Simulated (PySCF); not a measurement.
# Silicon dicarbide (C2Si): NMR shifts, electronic excitations and K edges in gas and solvents

Aim: compute the NMR shifts, electronic excitations and K edges of Silicon dicarbide (C2Si) (`C1#C[Si]1`), and see what a dielectric continuum does where one was used.

The runs use PySCF 2.14.0, with density-fitted response routines of our own; the level of theory stands in each step. All values are computed, except where a source is named. Atoms count from 0, in the outputs and in this text.

**Measured values to compare with.**

NIST CCCBDB Release 22 (SRD 101), experimental dipoles reports, for the gas: dipole moment 2.393 D.

The results are compared with them further down.

## (1) The molecule as given

3 atoms, charge 0, multiplicity 1; geometry from: GFN2-xTB.

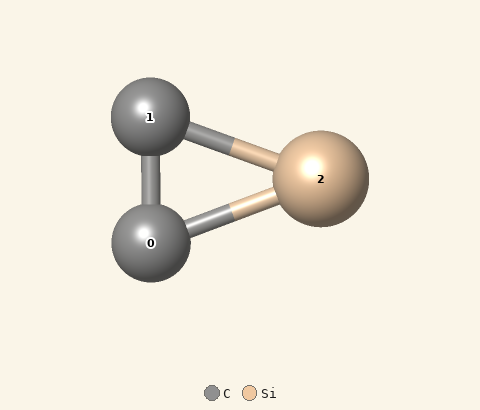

As it starts; carbon grey, silicon light orange, atoms numbered.

## (2) Geometry optimisation at PBE0-D3(BJ)/def2-SVP

What the job is given:

```
{"job": {"xc": "PBE0", "basis": "def2-SVP", "d3": "d3bj", "grid": 1, "kind": "geom"}, "charge": 0, "multiplicity": 1}
C     -0.389613    -1.262604    -0.630264
C      0.414308    -0.357070    -0.094592
Si     1.148691    -2.106437     0.123636
```

Command:

```console
$ OMP_NUM_THREADS=1 python probes_run.py task.json out
```

This one command runs all jobs of the session in turn.

The program printed:

```text
step   0  E = -365.14573234  max force = 0.057395
step   1  E = -365.15003471  max force = 0.016687
step   2  E = -365.15028668  max force = 0.002938
step   3  E = -365.15033234  max force = 0.002094
step   4  E = -365.15060937  max force = 0.008870
step   5  E = -365.15075907  max force = 0.009962
step   6  E = -365.15099542  max force = 0.005167
step   7  E = -365.15107378  max force = 0.000554
step   8  E = -365.15108388  max force = 0.001087
step   9  E = -365.15108595  max force = 0.000102
optimisation converged
```

Run time: 18 s. Hardware: 1 thread, shared host.

Relaxation path:

| step | energy from step 0 (eV) | largest force component (eV/Å) |
| --- | --- | --- |
| 0 | 0.0000 | 2.9514 |
| 1 | -0.1171 | 0.8581 |
| 2 | -0.1239 | 0.1511 |
| 3 | -0.1252 | 0.1077 |
| 4 | -0.1327 | 0.4561 |
| 5 | -0.1368 | 0.5123 |
| 6 | -0.1432 | 0.2657 |
| 7 | -0.1453 | 0.0285 |
| 8 | -0.1456 | 0.0559 |
| 9 | -0.1457 | 0.0052 |

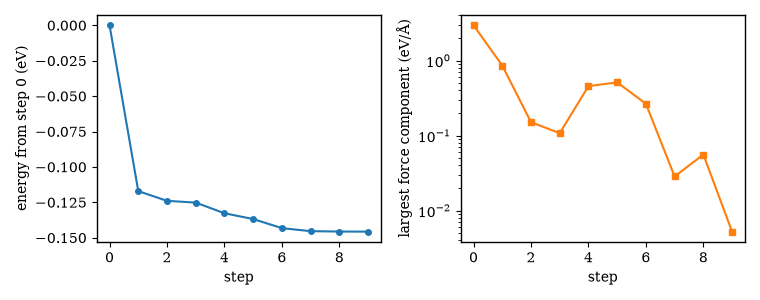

Energy and force, step by step.

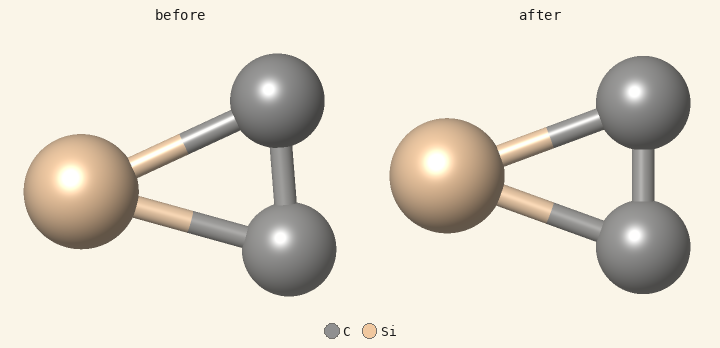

Before and after, at one scale.

Distances of close pairs at the start and the end, largest changes first:

| bond | before (Å) | after (Å) | change (Å) |
| --- | --- | --- | --- |
| C0–Si2 | 1.910 | 1.844 | -0.065 |
| C1–Si2 | 1.910 | 1.848 | -0.062 |
| C0–C1 | 1.324 | 1.271 | -0.053 |

The end geometry stands in the next job.

| at the end point | value |
| --- | --- |
| point group (found at 0.08 Å tolerance) | C2v |
| rotational constants (GHz, main isotopes) | 52.160, 13.023, 10.421 |
| dipole moment (D) | 2.26 |

## (3) Shielding tensors: PBE0/pcSseg-1 in dichloromethane

What the job is given:

```
{"job": {"kind": "nmr", "xc": "PBE0", "basis": "pcSseg-1", "solvent": "dichloromethane", "pop": true}, "charge": 0, "multiplicity": 1}
C     -0.326713    -1.320071    -0.662936
C      0.330097    -0.390317    -0.098127
Si     1.169840    -2.015955     0.159908
```

With the program's defaults for keys left out, this is: GIAO PBE0/pcSseg-1 NMR shielding, non-relativistic, IEF-PCM dichloromethane.

The program printed:

```text
coarse grid: 3800 points
cycle   1  E = -365.2221836933  dE =  3.792e-01  |g| = 3.614e-01  |ddm| = 1.908e+00
cycle   2  E = -365.1764780787  dE =  4.571e-02  |g| = 5.196e-01  |ddm| = 1.028e+00
cycle   3  E = -365.2642505704  dE = -8.777e-02  |g| = 2.115e-02  |ddm| = 5.857e-01
cycle   4  E = -365.2643858448  dE = -1.353e-04  |g| = 7.476e-03  |ddm| = 3.662e-02
cycle   5  E = -365.2644000184  dE = -1.417e-05  |g| = 2.738e-03  |ddm| = 1.025e-02
cycle   6  E = -365.2644014725  dE = -1.454e-06  |g| = 1.350e-03  |ddm| = 2.690e-03
final grid: 34344 points
cycle   7  E = -365.2832587057  dE = -3.088e-06  |g| = 3.937e-03  |ddm| = 1.355e-02
cycle   8  E = -365.2832498171  dE =  8.889e-06  |g| = 6.902e-03  |ddm| = 9.046e-03
cycle   9  E = -365.2832629608  dE = -1.314e-05  |g| = 1.013e-03  |ddm| = 5.530e-03
cycle  10  E = -365.2832632403  dE = -2.794e-07  |g| = 2.010e-04  |ddm| = 9.851e-04
cycle  11  E = -365.2832632501  dE = -9.810e-09  |g| = 2.233e-05  |ddm| = 2.074e-04
cycle  12  E = -365.2832632502  dE = -1.304e-10  |g| = 6.387e-06  |ddm| = 3.825e-05
converged SCF energy = -365.2832632502

GIAO shielding tensors (ppm)
atom      isotropic    diamagn.    paramagn.     s11        s22        s33       span
  0 C     -270.933     268.734    -539.667   -700.869   -192.299     80.369    781.237
  1 C     -271.263     263.075    -534.338   -698.785   -194.947     79.943    778.727
  2 Si    -300.835     875.024   -1175.859  -1280.994   -468.623    847.112   2128.105
```

Wall time 8 s (1 thread, shared host).

The references, computed at this level on geometries of the same kind, shield at (ppm): ¹³C TMS 185.3, ²⁹Si TMS 351.8. Their shielding less the atom's gives the shift. The references are single molecules in the same continuum. Atoms listed in one row are averaged.

| atoms | environment | σ (ppm) | δ (ppm) |
| --- | --- | --- | --- |
| C0, C1 | alkyne carbon | -271.1 | 456.4 |
| Si2 | silicon bonded to 2 C, in a 3-membered ring | -300.8 | 652.6 |

The run also stored atomic charges by several schemes (e):

| atoms | Mulliken | IAO | Hirshfeld | ESP fit |
| --- | --- | --- | --- | --- |
| C0, C1 | -0.26 | -0.34 | -0.22 | -0.19 |
| Si2 | 0.52 | 0.67 | 0.44 | 0.38 |

Mulliken charges:

| atom | value (e) |
| --- | --- |
| C0 | -0.26 |
| C1 | -0.26 |
| Si2 | 0.52 |

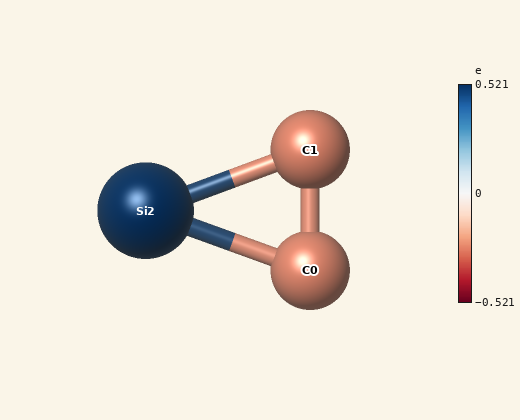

Mulliken charges, as colours on the atoms.

Mayer bond orders: C0–C1 1.92, C1–Si2 1.06, Si2–C0 1.07.

Ring of atoms C0, C1, Si2: NICS(0) -34.0, NICS(1) 0.8, NICS(1)zz 30.3 ppm (means of both faces).

In rings of three or four atoms NICS is ruled by the nearby σ bonds, so it says little on aromaticity.

## (4) Nuclear shieldings: PBE0/pcSseg-1 in water

What the job is given:

```
{"job": {"kind": "nmr", "xc": "PBE0", "basis": "pcSseg-1", "solvent": "water", "pop": false}, "charge": 0, "multiplicity": 1}
C     -0.326713    -1.320071    -0.662936
C      0.330097    -0.390317    -0.098127
Si     1.169840    -2.015955     0.159908
```

Level: GIAO PBE0/pcSseg-1 NMR shielding, non-relativistic, IEF-PCM water.

The program printed:

```text
coarse grid: 3800 points
cycle   1  E = -365.2241918163  dE =  3.772e-01  |g| = 3.584e-01  |ddm| = 1.908e+00
cycle   2  E = -365.1855094358  dE =  3.868e-02  |g| = 4.967e-01  |ddm| = 1.006e+00
cycle   3  E = -365.2651478416  dE = -7.964e-02  |g| = 2.057e-02  |ddm| = 5.595e-01
cycle   4  E = -365.2652752569  dE = -1.274e-04  |g| = 6.859e-03  |ddm| = 3.513e-02
cycle   5  E = -365.2652870728  dE = -1.182e-05  |g| = 2.567e-03  |ddm| = 9.583e-03
cycle   6  E = -365.2652883632  dE = -1.290e-06  |g| = 1.252e-03  |ddm| = 2.535e-03
final grid: 34344 points
cycle   7  E = -365.2841450122  dE = -3.422e-06  |g| = 3.774e-03  |ddm| = 1.341e-02
cycle   8  E = -365.2841380371  dE =  6.975e-06  |g| = 6.280e-03  |ddm| = 8.599e-03
cycle   9  E = -365.2841489540  dE = -1.092e-05  |g| = 9.900e-04  |ddm| = 5.133e-03
cycle  10  E = -365.2841492164  dE = -2.624e-07  |g| = 1.966e-04  |ddm| = 9.309e-04
cycle  11  E = -365.2841492256  dE = -9.238e-09  |g| = 2.169e-05  |ddm| = 1.950e-04
cycle  12  E = -365.2841492257  dE = -1.234e-10  |g| = 6.237e-06  |ddm| = 3.852e-05
converged SCF energy = -365.2841492257

GIAO shielding tensors (ppm)
atom      isotropic    diamagn.    paramagn.     s11        s22        s33       span
  0 C     -270.414     268.878    -539.292   -702.034   -191.695     82.487    784.521
  1 C     -270.723     263.266    -533.989   -699.912   -194.307     82.050    781.963
  2 Si    -301.983     874.913   -1176.896  -1289.671   -463.932    847.655   2137.326
```

Run time: 4.5 s. Hardware: 1 thread, shared host.

In short: δ C0 456.1, Si2 653.8 ppm (means over like atoms).

## (5) Excited states and response: B3LYP/def2-SVPD

What the job is given:

```
{"job": {"kind": "uv", "xc": "B3LYP", "basis": "def2-SVPD", "dynamic": true, "nstates": 6, "ntriplets": 0}, "charge": 0, "multiplicity": 1}
C     -0.326713    -1.320071    -0.662936
C      0.330097    -0.390317    -0.098127
Si     1.169840    -2.015955     0.159908
```

With the program's defaults for keys left out, this is: TDDFT B3LYP/def2-SVPD, vertical, gas phase, core orbitals frozen in the response.

The program printed:

```text
coarse grid: 3800 points
cycle   1  E = -365.2848418260  dE =  3.712e-01  |g| = 3.880e-01  |ddm| = 2.316e+00
cycle   2  E = -365.1030726557  dE =  1.818e-01  |g| = 8.179e-01  |ddm| = 1.402e+00
cycle   3  E = -365.3392815655  dE = -2.362e-01  |g| = 2.369e-02  |ddm| = 9.314e-01
cycle   4  E = -365.3394456427  dE = -1.641e-04  |g| = 1.424e-02  |ddm| = 6.090e-02
cycle   5  E = -365.3395078678  dE = -6.223e-05  |g| = 5.095e-03  |ddm| = 2.570e-02
cycle   6  E = -365.3395126486  dE = -4.781e-06  |g| = 3.166e-03  |ddm| = 7.655e-03
cycle   7  E = -365.3395154814  dE = -2.833e-06  |g| = 1.297e-04  |ddm| = 3.300e-03
final grid: 34344 points
cycle   8  E = -365.3935937810  dE = -4.155e-06  |g| = 1.135e-03  |ddm| = 1.036e-02
cycle   9  E = -365.3935932681  dE =  5.128e-07  |g| = 1.618e-03  |ddm| = 3.300e-03
cycle  10  E = -365.3935941755  dE = -9.074e-07  |g| = 2.337e-04  |ddm| = 2.076e-03
cycle  11  E = -365.3935941934  dE = -1.787e-08  |g| = 8.075e-05  |ddm| = 3.596e-04
cycle  12  E = -365.3935941946  dE = -1.192e-09  |g| = 4.796e-05  |ddm| = 1.210e-04
cycle  13  E = -365.3935941952  dE = -6.472e-10  |g| = 1.725e-06  |ddm| = 5.234e-05
converged SCF energy = -365.3935941952

Static polarisability (au): isotropic 44.152, principal 35.231 45.381 51.842

Singlet excitations
state   eV       nm        f      main configurations
  1   2.7000    459.2   0.01926   H->L 0.96
  2   3.4395    360.5   0.00987   H->L+1 0.98
  3   4.3093    287.7   0.00000   H-2->L 0.99
  4   4.3783    283.2   0.00003   H-1->L 0.95
  5   4.9589    250.0   0.03388   H-1->L+1 0.97
  6   5.7618    215.2   0.01438   H-2->L+1 0.78, H-3->L 0.20
```

Wall time 4.8 s (1 thread, shared host).

Frontier orbitals and where they lie:

| orbital | eV | atoms |
| --- | --- | --- |
| HOMO−3 | -11.19 | C0 39 %, C1 39 %, Si2 21 % |
| HOMO−2 | -9.36 | C0 40 %, C1 40 %, Si2 20 % |
| HOMO−1 | -8.61 | Si2 48 %, C0 26 %, C1 26 % |
| HOMO | -7.38 | C1 40 %, C0 39 %, Si2 21 % |
| LUMO | -3.55 | Si2 48 %, C0 26 %, C1 26 % |
| LUMO+1 | -2.76 | Si2 73 %, C1 13 %, C0 13 % |
| LUMO+2 | 0.01 | C0 40 %, C1 40 %, Si2 20 % |

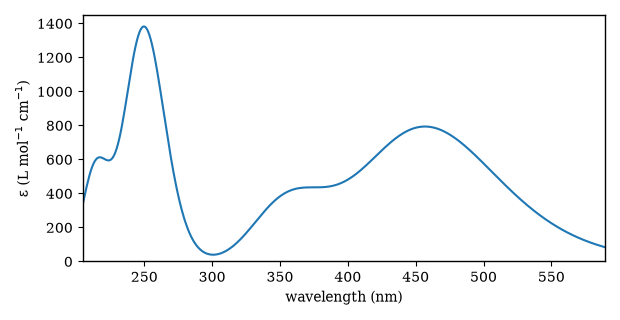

Absorption spectrum: each of the 6 states is a Gaussian band of 0.4 eV half-width at 1/e. Beyond the last state computed it falls off for lack of states.

Further results of this job:

| property | computed | measured |
| --- | --- | --- |
| dipole moment (D) | 2.42 | 2.39 |
| polarisability (Å³) | 6.54 | – |
| HOMO–LUMO gap (eV) | 3.84 | – |
| −ε(HOMO) (eV) | 7.38 | – |
| C6 with itself (au) | 574 | – |

Measured: gas; NIST CCCBDB Release 22 (SRD 101), experimental dipoles.

## (6) TDDFT and polarisability: B3LYP/def2-SVPD in dichloromethane

What the job is given:

```
{"job": {"kind": "uv", "xc": "B3LYP", "basis": "def2-SVPD", "solvent": "dichloromethane", "nstates": 6, "ntriplets": 0}, "charge": 0, "multiplicity": 1}
C     -0.326713    -1.320071    -0.662936
C      0.330097    -0.390317    -0.098127
Si     1.169840    -2.015955     0.159908
```

With the program's defaults for keys left out, this is: TDDFT B3LYP/def2-SVPD, vertical, IEF-PCM dichloromethane (non-equilibrium linear response), core orbitals frozen in the response.

The program printed:

```text
coarse grid: 3800 points
cycle   1  E = -365.2983807814  dE =  3.577e-01  |g| = 3.637e-01  |ddm| = 2.314e+00
cycle   2  E = -365.2240258389  dE =  7.435e-02  |g| = 5.822e-01  |ddm| = 1.231e+00
cycle   3  E = -365.3437656858  dE = -1.197e-01  |g| = 2.496e-02  |ddm| = 7.436e-01
cycle   4  E = -365.3439775823  dE = -2.119e-04  |g| = 8.662e-03  |ddm| = 6.112e-02
cycle   5  E = -365.3439990342  dE = -2.145e-05  |g| = 3.141e-03  |ddm| = 1.820e-02
cycle   6  E = -365.3440007500  dE = -1.716e-06  |g| = 1.975e-03  |ddm| = 4.779e-03
final grid: 34344 points
cycle   7  E = -365.3980769579  dE =  5.687e-07  |g| = 4.663e-03  |ddm| = 1.172e-02
cycle   8  E = -365.3980499020  dE =  2.706e-05  |g| = 1.095e-02  |ddm| = 1.502e-02
cycle   9  E = -365.3980829373  dE = -3.304e-05  |g| = 2.831e-04  |ddm| = 1.047e-02
cycle  10  E = -365.3980829635  dE = -2.619e-08  |g| = 6.012e-05  |ddm| = 4.193e-04
cycle  11  E = -365.3980829648  dE = -1.339e-09  |g| = 8.746e-06  |ddm| = 9.433e-05
cycle  12  E = -365.3980829648  dE = -2.370e-11  |g| = 1.384e-06  |ddm| = 1.827e-05
converged SCF energy = -365.3980829648

Static polarisability (au): isotropic 56.142, principal 43.752 59.726 64.949

Singlet excitations
state   eV       nm        f      main configurations
  1   2.6902    460.9   0.02400   H->L 0.97
  2   3.6964    335.4   0.01634   H->L+1 0.98
  3   4.3431    285.5   0.00000   H-2->L 0.99
  4   4.3484    285.1   0.00034   H-1->L 0.96
  5   5.0597    245.0   0.03829   H-1->L+1 0.97
  6   5.9258    209.2   0.01882   H-2->L+1 0.78, H-3->L 0.20
```

It took 4.8 s on 1 thread, shared host.

In short: HOMO -7.42 eV, LUMO -3.51 eV; lowest singlet 2.69 eV.

## (7) TDDFT and polarisability: B3LYP/def2-SVPD in water

What the job is given:

```
{"job": {"kind": "uv", "xc": "B3LYP", "basis": "def2-SVPD", "solvent": "water", "nstates": 6, "ntriplets": 0}, "charge": 0, "multiplicity": 1}
C     -0.326713    -1.320071    -0.662936
C      0.330097    -0.390317    -0.098127
Si     1.169840    -2.015955     0.159908
```

With the program's defaults for keys left out, this is: TDDFT B3LYP/def2-SVPD, vertical, IEF-PCM water (non-equilibrium linear response), core orbitals frozen in the response.

The program printed:

```text
coarse grid: 3800 points
cycle   1  E = -365.3004241573  dE =  3.557e-01  |g| = 3.606e-01  |ddm| = 2.314e+00
cycle   2  E = -365.2358909328  dE =  6.453e-02  |g| = 5.557e-01  |ddm| = 1.212e+00
cycle   3  E = -365.3446214248  dE = -1.087e-01  |g| = 2.469e-02  |ddm| = 7.204e-01
cycle   4  E = -365.3448285617  dE = -2.071e-04  |g| = 7.819e-03  |ddm| = 6.126e-02
cycle   5  E = -365.3448457208  dE = -1.716e-05  |g| = 2.953e-03  |ddm| = 1.680e-02
cycle   6  E = -365.3448472601  dE = -1.539e-06  |g| = 1.841e-03  |ddm| = 4.515e-03
final grid: 34344 points
cycle   7  E = -365.3989246975  dE = -2.600e-07  |g| = 4.278e-03  |ddm| = 1.150e-02
cycle   8  E = -365.3989033257  dE =  2.137e-05  |g| = 9.798e-03  |ddm| = 1.359e-02
cycle   9  E = -365.3989297253  dE = -2.640e-05  |g| = 3.083e-04  |ddm| = 9.394e-03
cycle  10  E = -365.3989297567  dE = -3.142e-08  |g| = 5.382e-05  |ddm| = 4.466e-04
cycle  11  E = -365.3989297578  dE = -1.067e-09  |g| = 8.466e-06  |ddm| = 8.653e-05
cycle  12  E = -365.3989297578  dE = -2.399e-11  |g| = 1.301e-06  |ddm| = 1.790e-05
converged SCF energy = -365.3989297578

Static polarisability (au): isotropic 58.775, principal 45.750 63.054 67.520

Singlet excitations
state   eV       nm        f      main configurations
  1   2.6954    460.0   0.02304   H->L 0.97
  2   3.7498    330.6   0.01656   H->L+1 0.98
  3   4.3506    285.0   0.00000   H-2->L 0.99
  4   4.3625    284.2   0.00049   H-1->L 0.96
  5   5.1033    242.9   0.03701   H-1->L+1 0.97
  6   5.9657    207.8   0.01692   H-2->L+1 0.78, H-3->L 0.20
```

Run time: 5.3 s. Hardware: 1 thread, shared host.

Key values: HOMO -7.43 eV, LUMO -3.51 eV; lowest singlet 2.70 eV.

## (8) Core excitations: BHandHLYP/def2-SVPD+aug-pcX-1

What the job is given:

```
{"job": {"kind": "xas", "xc": "BHandHLYP", "basis": {"default": "aug-pcX-1", "H": "pcseg-1", "Si": "def2-SVPD"}}, "charge": 0, "multiplicity": 1}
C     -0.326713    -1.320071    -0.662936
C      0.330097    -0.390317    -0.098127
Si     1.169840    -2.015955     0.159908
```

With the program's defaults for keys left out, this is: core-valence-separated TDA BHandHLYP/aug-pcX-1 H:pcseg-1 Si:def2-SVPD, K edges, non-relativistic, gas phase.

The program printed:

```text
coarse grid: 3800 points
cycle   1  E = -365.2934225820  dE =  3.884e-01  |g| = 3.322e-01  |ddm| = 2.077e+00
cycle   2  E = -365.2835314534  dE =  9.891e-03  |g| = 3.918e-01  |ddm| = 1.060e+00
cycle   3  E = -365.3338188318  dE = -5.029e-02  |g| = 1.850e-02  |ddm| = 4.750e-01
cycle   4  E = -365.3339541770  dE = -1.353e-04  |g| = 3.427e-03  |ddm| = 5.975e-02
cycle   5  E = -365.3339578550  dE = -3.678e-06  |g| = 1.696e-03  |ddm| = 7.855e-03
final grid: 34344 points
cycle   6  E = -365.3728524215  dE = -2.166e-05  |g| = 2.654e-03  |ddm| = 7.278e-03
cycle   7  E = -365.3728501558  dE =  2.266e-06  |g| = 3.888e-03  |ddm| = 5.286e-03
cycle   8  E = -365.3728540039  dE = -3.848e-06  |g| = 3.753e-04  |ddm| = 3.307e-03
cycle   9  E = -365.3728540358  dE = -3.194e-08  |g| = 1.343e-04  |ddm| = 4.494e-04
cycle  10  E = -365.3728540409  dE = -5.008e-09  |g| = 2.918e-05  |ddm| = 1.797e-04
cycle  11  E = -365.3728540411  dE = -2.624e-10  |g| = 3.224e-06  |ddm| = 3.649e-05
converged SCF energy = -365.3728540411

C K edge
   eV          f      from atoms
  280.735   0.06465   C0 C1
  280.759   0.01179   C1 C0
  282.079   0.00142   C1 C0
  282.125   0.11642   C0 C1
  284.288   0.01740   C0
  284.305   0.00797   C1
  285.587   0.05627   C1 C0
  285.604   0.00645   C0 C1
  287.252   0.00472   C0 C1
  287.291   0.00011   C1 C0
  287.404   0.00367   C0 C1
  287.437   0.00781   C1 C0
```

Wall time 5.3 s (1 thread, shared host).

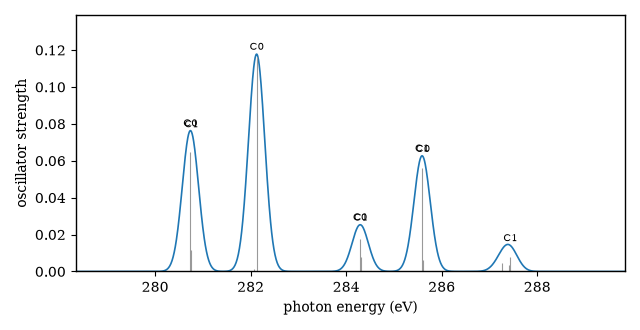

The C K edge. Lines are broadened to a width of 0.40 eV (Gaussian).

## (9) Run by run: NMR shifts

Shifts (ppm), means over like atoms, with basis size and wall time:

| run | C0 | Si2 | functions | time |
| --- | --- | --- | --- | --- |
| PBE0/pcSseg-1 in dichloromethane | 456.4 | 652.6 | 58 | 8 s |
| PBE0/pcSseg-1 in water | 456.1 | 653.8 | 58 | 4.5 s |

The continuum's effect on the ground state:

| solvent | ε | polarisation energy (Eh) | μ (D) |
| --- | --- | --- | --- |
| dichloromethane | 8.93 | -0.0056 | 3.04 |
| water | 78.36 | -0.0068 | 3.17 |

## (10) Comparing the runs: electronic excitations

Excitations and ground-state properties, with basis size and wall time:

| run | lowest singlet (eV) | brightest (eV) | f | gap (eV) | α (Å³) | μ (D) | functions | time |
| --- | --- | --- | --- | --- | --- | --- | --- | --- |
| B3LYP/def2-SVPD | 2.70 | 4.96 | 0.034 | 3.84 | 6.54 | 2.42 | 64 | 4.8 s |
| B3LYP/def2-SVPD in dichloromethane | 2.69 | 5.06 | 0.038 | 3.91 | 8.32 | 3.12 | 64 | 4.8 s |
| B3LYP/def2-SVPD in water | 2.70 | 5.10 | 0.037 | 3.92 | 8.71 | 3.25 | 64 | 5.3 s |

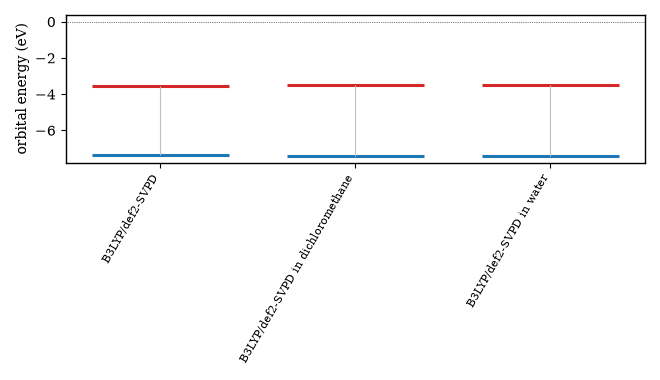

HOMO (blue) and LUMO (red) run by run.

The continuum's effect on the ground state:

| solvent | ε | polarisation energy (Eh) | μ (D) |
| --- | --- | --- | --- |
| dichloromethane | 8.93 | -0.0054 | 3.12 |
| water | 78.36 | -0.0066 | 3.25 |

## (11) Outcome

| quantity | value |
| --- | --- |
| point group | C2v |
| rotational constants (main isotopes) | 52.16, 13.02, 10.42 GHz |
| ¹³C shifts against TMS (PBE0/pcSseg-1, dichloromethane, means over atoms taken as alike) | 456.4 ppm |
| ²⁹Si shifts against TMS (PBE0/pcSseg-1, dichloromethane) | 652.6 ppm |
| lowest singlet (B3LYP/def2-SVPD) | 2.70 eV (459 nm), f = 0.019 |
| brightest single state of those computed | state 5, 4.96 eV, f = 0.034 |
| C K edge | first line 280.74 eV, strongest 282.12 eV (f = 0.116) |
| range of the shift of Si2 | 652.6 to 653.8 ppm |
| range of the lowest singlet | 2.69 to 2.70 eV |

Over 9 steps the energy fell by 0.146 eV; of the close pairs, C0–Si2 changed most, 1.910 to 1.844 Å. At PBE0/pcSseg-1: The widest tensor belongs to Si2: span 2128 ppm, with a paramagnetic part of -1176 ppm. The lowest singlet, at 2.70 eV, is HOMO→LUMO 0.96 and is weak; of the 6 states computed, the strongest absorption comes from state 5 at 4.96 eV. State 1 absorbs in the visible (459 nm). The dipole moment, 2.42 D, compares with 2.39 D measured. At the C edge the strongest single line lifts a 1s electron of C0 and C1 into several orbitals, led by LUMO+1 (weight 0.60), 1.4 eV above the first line. Absolute edge energies from this method are off by several eV; spacings are better. In ppm, Si2 moves most: its shift spreads over 1.1 ppm, from 652.6 (PBE0/pcSseg-1 in dichloromethane) to 653.8 (PBE0/pcSseg-1 in water). The continuum holds electrostatics alone: no hydrogen bonds to the solvent, and the gas-phase geometry is kept.
